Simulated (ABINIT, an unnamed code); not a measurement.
# CsBr (Pm-3m): a worked LO-TO splitting

How high does the longitudinal optical mode of CsBr (Pm-3m) lie, given the transverse one, the Born charge and ε∞?

Main program and level: ABINIT 10.8.3; DFT LDA, scalar-relativistic, plane waves, PseudoDojo norm-conserving pseudopotentials.

The database entry behind the starting cell differs from later determinations by our own check (0.1 to 0.3 % short, probably kX units), so it need not match the best structure at ambient conditions.

**1. The relaxed structure**

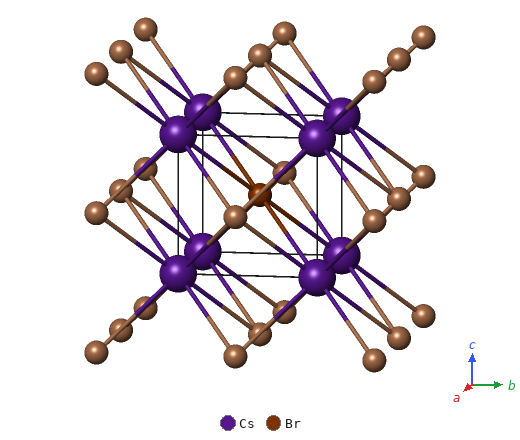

Start, viewed slightly off an axis; caesium purple, bromine brown. Some periodic images of atoms are drawn too.

Structure file:

```cif
data_structure
_symmetry_space_group_name_H-M 'P 1'
_symmetry_Int_Tables_number 1
_cell_length_a 4.1380
_cell_length_b 4.1380
_cell_length_c 4.1380
_cell_angle_alpha 90.000
_cell_angle_beta 90.000
_cell_angle_gamma 90.000
_cell_volume 70.85
loop_
_atom_site_label
_atom_site_type_symbol
_atom_site_fract_x
_atom_site_fract_y
_atom_site_fract_z
_atom_site_occupancy
Cs1 Cs 0.00000 0.00000 0.00000 1
Br2 Br 0.50000 0.50000 0.50000 1
```

This is the cell after its relaxation at this level of theory, not the database cell from which that began.

**2. What the response run gave**

A linear-response run on the relaxed cell, with the response to an electric field; only its zone-centre results are used. Cutoff 18 Ha, k mesh 6×6×6 with shifts.

Numbers of over 12 decimals in the logs are rounded to 6 here.

Log:

```text
[banners, grids, parts of the stress and lines that vanish by symmetry left out]
- input  file    -> dfpt_gamma.abi
- output file    -> dfpt_gamma.abo
- root for input  files -> dfpt_gammai
[...]
DATASET    1 : space group Pm -3 m (#221); Bravais cP (primitive cubic)
[...]
nfft =       27000          nkpt =         108
[...]
DATASET    2 : space group Pm -3 m (#221); Bravais cP (primitive cubic)
[...]
nfft =       27000          nkpt =         108
[...]
== DATASET  1 ==================================================================
[...]
cutoff_energies: {ecut:  18.0, pawecutdg:  -1.0, }
[...]
- 35.00000   7.00000  180309                  znucl, zion, pspdat
[...]
Perturbation : derivative vs k along direction   1
[...]
-ETOT  1  -11.426680983111     -1.143E+01 3.065E-02 0.000E+00
 ETOT  2  -11.433967929904     -7.287E-03 2.405E-04 0.000E+00
 ETOT  3  -11.434101889713     -1.340E-04 5.709E-06 0.000E+00
 ETOT  4  -11.434105740829     -3.851E-06 2.364E-07 0.000E+00
 ETOT  5  -11.434105866334     -1.255E-07 7.786E-09 0.000E+00
[...]
At SCF step   14   max residual=  9.97E-21 < tolwfr=  1.00E-20 =>converged.
[...]
Perturbation : derivative vs k along direction   2
[...]
-ETOT  1  -11.426657476082     -1.143E+01 1.916E-02 0.000E+00
[...]
At SCF step   14   max residual=  9.97E-21 < tolwfr=  1.00E-20 =>converged.
[...]
Perturbation : derivative vs k along direction   3
[...]
-ETOT  1  -11.426680990737     -1.143E+01 3.065E-02 0.000E+00
[...]
At SCF step   14   max residual=  9.97E-21 < tolwfr=  1.00E-20 =>converged.
[...]
1        1       1.2118638508   -0.0000000000
     1        2       0.0000000000    0.0000000000
     1        3       0.0000000000    0.0000000000
     2        1       0.0000000000    0.0000000000
     2        2       1.2118638508   -0.0000000000
     2        3       0.0000000000    0.0000000000
     3        1       0.0000000000    0.0000000000
     3        2       0.0000000000    0.0000000000
     3        3       1.2118638508   -0.0000000000
[...]
== DATASET  2 ==================================================================
[...]
cutoff_energies: {ecut:  18.0, pawecutdg:  -1.0, }
[...]
Perturbation : displacement of atom   1   along direction   1
[...]
-ETOT  1   1.099148     -5.809E+02 2.503E+00 2.408E+01
[...]
At SCF step   10       vres2   =  3.92E-12 < tolvrs=  1.00E-10 =>converged.
[...]
Perturbation : displacement of atom   2   along direction   1
[...]
-ETOT  1   1.032692     -5.291E+02 1.108E+00 2.908E+02
[...]
At SCF step   11       vres2   =  2.39E-12 < tolvrs=  1.00E-10 =>converged.
[...]
Perturbation : homogeneous electric field along direction   1
[...]
-ETOT  1  -51.097951588706     -5.110E+01 4.198E-01 6.761E+03
[...]
ETOT  9  -58.513455460918     -2.674E-10 1.736E-11 1.120E-08
 ETOT 10  -58.513455460938     -2.024E-11 4.488E-13 5.429E-11
 At SCF step   10       vres2   =  5.43E-11 < tolvrs=  1.00E-10 =>converged.
[...]
Dielectric tensor, in cartesian coordinates,
[...]
1    4   1    4         3.3818669333        -0.0000000000
   1    4   2    4        -0.0000000000        -0.0000000000
   1    4   3    4        -0.0000000000        -0.0000000000
   2    4   1    4        -0.0000000000        -0.0000000000
   2    4   2    4         3.3818669333        -0.0000000000
   2    4   3    4        -0.0000000000        -0.0000000000
   3    4   1    4        -0.0000000000        -0.0000000000
   3    4   2    4        -0.0000000000        -0.0000000000
   3    4   3    4         3.3818669333        -0.0000000000
  Effective charges, in cartesian coordinates,
[...]
1    1   1    4         1.3307179752         0.0000000000
   2    1   1    4         0.0000000000         0.0000000000
   3    1   1    4         0.0000000000         0.0000000000
   1    2   1    4        -1.3308969384         0.0000000000
   2    2   1    4         0.0000000000         0.0000000000
[...]
Effective charges, in cartesian coordinates,
[...]
2    4   1    2         0.0000000000         0.0000000000
   3    4   1    2         0.0000000000         0.0000000000
   1    4   2    2         0.0000000000         0.0000000000
   2    4   2    2        -1.3308971019         0.0000000000
   3    4   2    2         0.0000000000         0.0000000000
   1    4   3    2         0.0000000000         0.0000000000
   2    4   3    2         0.0000000000         0.0000000000
   3    4   3    2        -1.3308971019         0.0000000000
  Phonon wavevector (reduced coordinates) :  0.00000  0.00000  0.00000
 Phonon energies in Hartree :
[...]
Phonon frequencies in cm-1    :
-  1.360061E-01  1.360064E-01  1.360073E-01  8.118627E+01  8.118627E+01
-  8.118627E+01
  Phonon at Gamma, with non-analyticity in the
[...]
Phonon energies in Hartree :
[...]
Phonon frequencies in cm-1    :
-  1.360061E-01  1.360064E-01  1.360559E-01  8.118627E+01  8.118627E+01
-  1.178110E+02
  Phonon at Gamma, with non-analyticity in the
[...]
Phonon energies in Hartree :
[...]
Phonon frequencies in cm-1    :
-  1.360061E-01  1.360073E-01  1.360549E-01  8.118627E+01  8.118627E+01
-  1.178110E+02
  Phonon at Gamma, with non-analyticity in the
[...]
Phonon energies in Hartree :
[...]
Phonon frequencies in cm-1    :
-  1.360064E-01  1.360073E-01  1.360546E-01  8.118627E+01  8.118627E+01
-  1.178110E+02
[...]
fcart2     0.0000000000E+00  0.0000000000E+00  0.0000000000E+00
           strten2     0.0000000000E+00  0.0000000000E+00  0.0000000000E+00
================================================================================
```

```
                       quantity    value
             cell volume Ω (Å³)   70.855
                 mass of Cs (u)  132.905
                 mass of Br (u)   79.904
     Born charge of Cs, raw (e)    1.331
     Born charge of Br, raw (e)   -1.331
                             ε∞    3.382
ω(TO) after the sum rule (cm⁻¹)     81.2
```

**3. The calculation**

The charges must sum to zero over the cell; taking off their mean, 0.000 e, leaves Z* = 1.331 e on Cs. In the polar mode Cs moves against Br, so the reduced mass is μ = 132.91 × 79.90 / 212.81 = 49.902 u.

A longitudinal wave builds up a field that adds to the restoring force: ω(LO)² = ω(TO)² + 4π Z*² / (μ Ω ε∞), in Hartree atomic units. With μ = 90966 electron masses and Ω = 478.15 bohr³ the second term is 1.5130e-07 Ha², or 7288 cm⁻² (1 Ha = 219474.6 cm⁻¹).

So ω(LO) = √(6592 + 7288) = 117.8 cm⁻¹, and by the Lyddane-Sachs-Teller relation ε₀ = ε∞ (ω(LO)/ω(TO))² = 7.12.

**4. Check against the program**

The analysis program adds the same non-analytic term to the full matrix.

Log:

```text
[banners, grids, parts of the stress and lines that vanish by symmetry left out]
-outvars_anaddb: echo values of input variables ----------------------

 Flags :
[...]
Dielectric Tensor and Effective Charges
[...]
Effective charge tensors after
[...]
Phonon wavevector (reduced coordinates) :  0.00000  0.00000  0.00000
 Phonon energies in Hartree :
[...]
Phonon energies in meV     :
-  0.000000E+00  0.000000E+00  0.000000E+00  1.006579E+01  1.006579E+01
-  1.006579E+01
 Phonon frequencies in cm-1    :
-  0.000000E+00  0.000000E+00  0.000000E+00  8.118609E+01  8.118609E+01
-  8.118609E+01
 Phonon frequencies in Thz     :
-  0.000000E+00  0.000000E+00  0.000000E+00  2.433898E+00  2.433898E+00
-  2.433898E+00
 Phonon energies in Kelvin  :
-  0.000000E+00  0.000000E+00  0.000000E+00  1.168087E+02  1.168087E+02
-  1.168087E+02
[...]
-  1  0.00000000E+00  0.00000000E+00  1.60555245E-03
-     0.00000000E+00  0.00000000E+00  0.00000000E+00
-  2  0.00000000E+00  0.00000000E+00  1.60555262E-03
-     0.00000000E+00  0.00000000E+00  0.00000000E+00
[...]
-  1  0.00000000E+00  1.60555245E-03  0.00000000E+00
-     0.00000000E+00  0.00000000E+00  0.00000000E+00
-  2  0.00000000E+00  1.60555262E-03  0.00000000E+00
-     0.00000000E+00  0.00000000E+00  0.00000000E+00
[...]
-  1  1.60555245E-03  0.00000000E+00  0.00000000E+00
-     0.00000000E+00  0.00000000E+00  0.00000000E+00
-  2  1.60555262E-03  0.00000000E+00  0.00000000E+00
-     0.00000000E+00  0.00000000E+00  0.00000000E+00
[...]
-  1  0.00000000E+00  0.00000000E+00  1.24490853E-03
-     0.00000000E+00  0.00000000E+00  0.00000000E+00
-  2  0.00000000E+00  0.00000000E+00 -2.07067338E-03
-     0.00000000E+00  0.00000000E+00  0.00000000E+00
[...]
-  1  0.00000000E+00  1.24490853E-03  0.00000000E+00
-     0.00000000E+00  0.00000000E+00  0.00000000E+00
-  2  0.00000000E+00 -2.07067338E-03  0.00000000E+00
-     0.00000000E+00  0.00000000E+00  0.00000000E+00
[...]
-  1  1.24490853E-03  0.00000000E+00  0.00000000E+00
-     0.00000000E+00  0.00000000E+00  0.00000000E+00
-  2 -2.07067338E-03  0.00000000E+00  0.00000000E+00
-     0.00000000E+00  0.00000000E+00  0.00000000E+00
[...]
-     1          0.000000     0.000000    -0.000000     0.000000
-     2          0.000000    -0.000000     0.000000     0.000000
-     3         -0.000000     0.000000     0.000000     0.000000
-     4          0.000000     0.000000     1.826258     1.826258
-     5          0.000000     1.826258     0.000000     1.826258
-     6          1.826258     0.000000     0.000000     1.826258
[...]
-   1     Real    0.0000E+00  0.0000E+00  0.0000E+00  0.0000E+00  0.0000E+00  0.0000E+00  0.0000E+00
[...]
-  1.460656E+01
 Phonon frequencies in cm-1    :
-  0.000000E+00  0.000000E+00  0.000000E+00  8.118609E+01  8.118609E+01
-  1.178098E+02
 Phonon frequencies in Thz     :
-  0.000000E+00  0.000000E+00  0.000000E+00  2.433898E+00  2.433898E+00
-  3.531850E+00
 Phonon energies in Kelvin  :
-  0.000000E+00  0.000000E+00  0.000000E+00  1.168087E+02  1.168087E+02
-  1.695021E+02
[...]
-  1  0.00000000E+00  0.00000000E+00  1.60555245E-03
-     0.00000000E+00  0.00000000E+00  0.00000000E+00
-  2  0.00000000E+00  0.00000000E+00  1.60555262E-03
-     0.00000000E+00  0.00000000E+00  0.00000000E+00
[...]
Phonon at Gamma, with non-analyticity in the
[...]
Phonon energies in Hartree :
[...]
Phonon energies in meV     :
-  0.000000E+00  0.000000E+00  0.000000E+00  1.006579E+01  1.006579E+01
-  1.460656E+01
 Phonon frequencies in cm-1    :
-  0.000000E+00  0.000000E+00  0.000000E+00  8.118609E+01  8.118609E+01
-  1.178098E+02
 Phonon frequencies in Thz     :
-  0.000000E+00  0.000000E+00  0.000000E+00  2.433898E+00  2.433898E+00
-  3.531850E+00
 Phonon energies in Kelvin  :
-  0.000000E+00  0.000000E+00  0.000000E+00  1.168087E+02  1.168087E+02
-  1.695021E+02
[...]
Phonon at Gamma, with non-analyticity in the
[...]
Phonon energies in Hartree :
[...]
Phonon energies in meV     :
-  0.000000E+00  0.000000E+00  0.000000E+00  1.006579E+01  1.006579E+01
-  1.460656E+01
 Phonon frequencies in cm-1    :
-  0.000000E+00  0.000000E+00  0.000000E+00  8.118609E+01  8.118609E+01
-  1.178098E+02
 Phonon frequencies in Thz     :
-  0.000000E+00  0.000000E+00  0.000000E+00  2.433898E+00  2.433898E+00
-  3.531850E+00
 Phonon energies in Kelvin  :
-  0.000000E+00  0.000000E+00  0.000000E+00  1.168087E+02  1.168087E+02
-  1.695021E+02
[...]
-  1  0.00000000E+00 -1.60555246E-03  0.00000000E+00
-     0.00000000E+00  0.00000000E+00  0.00000000E+00
-  2  0.00000000E+00 -1.60555260E-03  0.00000000E+00
-     0.00000000E+00  0.00000000E+00  0.00000000E+00
[...]
-  1  1.60555246E-03  0.00000000E+00  0.00000000E+00
-     0.00000000E+00  0.00000000E+00  0.00000000E+00
-  2  1.60555260E-03  0.00000000E+00  0.00000000E+00
-     0.00000000E+00  0.00000000E+00  0.00000000E+00
[...]
-  1  1.29545319E-04  8.08332217E-04 -9.37877536E-04
-     0.00000000E+00  0.00000000E+00  0.00000000E+00
-  2 -2.15474500E-04 -1.34451003E-03  1.55998453E-03
-     0.00000000E+00  0.00000000E+00  0.00000000E+00
[...]
-  1  1.00817467E-03 -6.16276872E-04 -3.91897799E-04
-     0.00000000E+00  0.00000000E+00  0.00000000E+00
-  2 -1.67691072E-03  1.02506175E-03  6.51848969E-04
-     0.00000000E+00  0.00000000E+00  0.00000000E+00
[...]
Direction                     Dielectric constant
[...]
0.00000   0.00000   1.00000      7.12125166
   1.00000   1.00000   1.00000      7.12125166
-
```

```
    quantity  by hand  program
ω(LO) (cm⁻¹)    117.8    117.8
          ε₀     7.12     7.12
```

**5. Results**

```json
{
 "TO mode": "81.19 cm⁻¹",
 "LO mode": "117.8 cm⁻¹",
 "static dielectric constant": "7.121"
}
```

The LO mode of CsBr (Pm-3m) lies at 118 cm⁻¹, 37 cm⁻¹ above the TO mode; the formula meets the program within 0.1 cm⁻¹, as it must for a cubic crystal with one polar mode. ω(LO)² − ω(TO)² goes with Z*²/ε∞: an error of 5 % in ε∞ would move the LO mode by 1.5 cm⁻¹, and semilocal functionals tend to overestimate ε∞. These are harmonic values at zero temperature, at the volume of this functional, for the structure held cubic; stability elsewhere in the zone is no part of this calculation.

Measured cost of this study's runs, whether or not they are used above (ABINIT, LDA, CsBr, 2 atoms, k-mesh 6×6×6, cutoff 18 Ha), on shared hosts:

| run | hardware | wall time |
| --- | --- | --- |
| single point | 2 MPI ranks of Intel Xeon at 2.70GHz | 5.6 s |
| zone-centre linear response | 2 MPI ranks of Intel Xeon at 2.70GHz | 2.1 min |
| zone-centre analysis | 1 thread of Intel Xeon at 2.70GHz | 0.74 s |

Each time is that of one step. Some steps read the files of earlier runs, which need not all be listed here.

[Host names and launcher messages were left out of these logs when they were recorded.]

[Logs are printed without paths, hosts, clocks, repeated set-up lines and the standing remarks that a program may print on its own settings, such as how far it seeks lower states.]

[Hosts, paths, dates, database ids (printed as entryN), source tags and the programs' standing remarks are cut or masked in the printed files.]
